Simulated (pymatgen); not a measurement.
# Cr₂HgS₄: X-ray powder diffraction

Cr₂HgS₄ is cubic, space group Fd3̄m (No. 227). What is shown is a simulation from the crystal structure: X-rays of 0.4592 Å, from 2° to 25°, kinematic theory, B factors of 0.9 to 1.9 Å². Lines under 1 % of the strongest are left out.

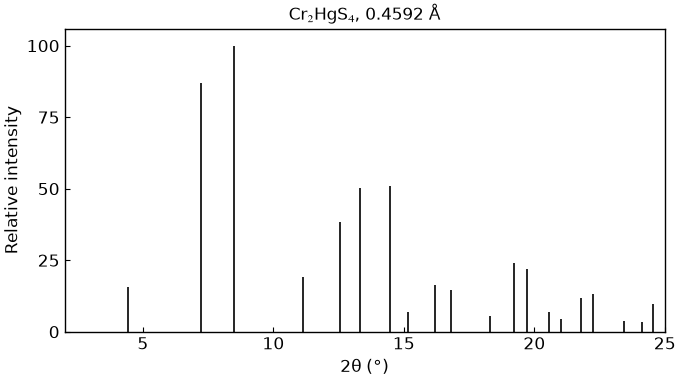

**What d belongs to the highest line, at 2θ = 8.48°?** d = λ / (2 sin θ) = 0.4592 / (2 × sin 4.240°) = 3.105 Å; the planes are (311).

**Where would the line at 14.49° stand with Cr Kα radiation (2.291 Å)?** The spacing stays at 1.821 Å, so sin θ = 2.291 / (2 × 1.821) = 0.6290 and 2θ = 78.0°.

**The line at 14.49° is (440). How long is the edge of the cubic cell?** a = d√32 = 1.821 × 5.657 = 10.30 Å.

Measured cost: 2 s on 1 thread of Arm Neoverse V1, shared host (pymatgen, X-ray powder pattern, Cr2HgS4).
